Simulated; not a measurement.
# Charge states of V_S in Li₂S

An S vacancy (V_S) in Li₂S (Fm3̄m), in a supercell of 192 atoms, by PBEsol. Formation energies are given with chemical potentials of the pure elements. For S this is the S-rich limit, where the defect costs the most; under Li-rich conditions every energy is 4.08 eV lower. Each straight piece belongs to one charge state, whose charge is the slope; dots mark the transition levels.

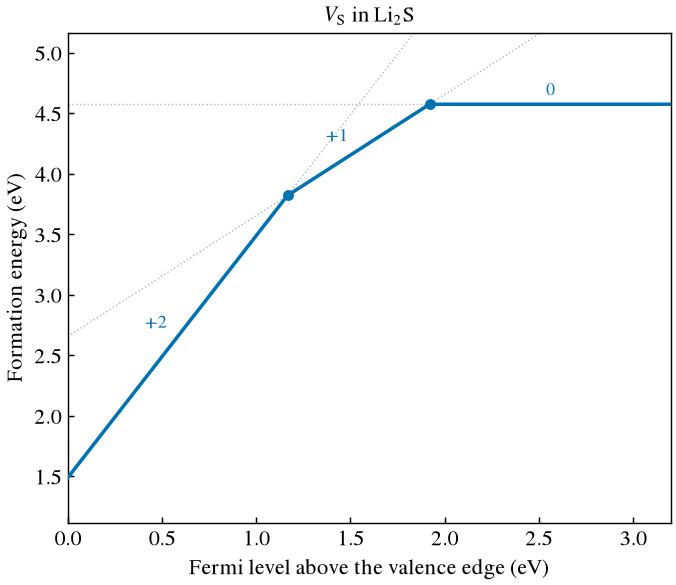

As the Fermi level rises through the gap, the lowest state goes +2 → +1 → 0. The transition levels are ε(+2/+1) = 1.17 eV and ε(+1/0) = 1.92 eV above the valence edge.

```
charge state  formation energy at the valence edge (eV)  at the conduction edge (eV)
          +2                                       1.49                         7.88
          +1                                       2.65                         5.85
           0                                       4.57                         4.57
```

Charge states from +2 to −1 were run. In charge state −1 carriers would sit in a band of the host, so it is left out. Charged states carry corrections for the periodic images and the potential's zero, of up to 0.63 eV. PBEsol gives a gap of 3.20 eV, probably less than the measured one, and it can misplace deep levels by several tenths of an eV.

Values given without a source come from calculations.

Wall times in the study that this comes from, which may hold more runs than are used here, on shared hosts:

| run | level | formula | atoms | charge | k-mesh | cutoff | hardware | runs | wall time |
| --- | --- | --- | --- | --- | --- | --- | --- | --- | --- |
| cell relaxation | PBEsol | Li2S | 3 | 0 | 8×8×8 | 420 eV | 32 threads of Arm Neoverse V2 | 1 | 0.55 s |
| DFPT phonons | PBEsol | Li2S | 3 | 0 | 7×7×7 | 420 eV | 32 threads of Arm Neoverse V2 | 1 | 2.6 s |
| relaxation of atoms | PBEsol | Li2S | 192 | 0 | 1×1×1 | 420 eV | 1 × NVIDIA GB200 with 32 threads of Arm Neoverse V2 | 2 | 2.1 to 3.9 s each |
| SCF | PBEsol | Li2S | 3 | 0 | 9×9×9 | 420 eV | 32 threads of Arm Neoverse V2 | 1 | 0.22 s |
| SCF | PBEsol | Li2S | 192 | 0 | 1×1×1 | 420 eV | 1 × NVIDIA GB200 with 32 threads of Arm Neoverse V2 | 1 | 1.9 s |
| relaxation of atoms | PBEsol, spin-polarised | Li128S63 | 191 | -1 to +1 | 1×1×1 | 420 eV | 1 × NVIDIA GB200 with 32 threads of Arm Neoverse V2 | 2 | 5.9 to 8.6 s each |
| relaxation of atoms | PBEsol | Li128S63 | 191 | 0 to +2 | 1×1×1 | 420 eV | 1 × NVIDIA GB200 with 32 threads of Arm Neoverse V2 | 2 | 4.9 to 6.5 s each |
| SCF and fields at the nuclei, from a saved state | PBEsol, spin-polarised | Li128S63 | 191 | -1 to +1 | 1×1×1 | 420 eV | 1 × NVIDIA GB200 with 32 threads of Arm Neoverse V2 | 2 | 6.5 to 6.8 s each |
| SCF, from a saved state | PBEsol | Li128S63 | 191 | 0 to +2 | 1×1×1 | 420 eV | 1 × NVIDIA GB200 with 32 threads of Arm Neoverse V2 | 2 | 2.4 to 3.2 s each |
| SCF and bands | PBEsol | Li2S | 3 | 0 | 4×4×4 | 420 eV | 32 threads of Arm Neoverse V2 | 1 | 0.54 s |
| place-levels (post-processing) | PBEsol | Li128S63 | 191 | 0 | – | – | 32 threads of Arm Neoverse V2 | 1 | 0.54 s |

Each time is that of one step. Some steps read the files of earlier runs, which need not all be listed here.
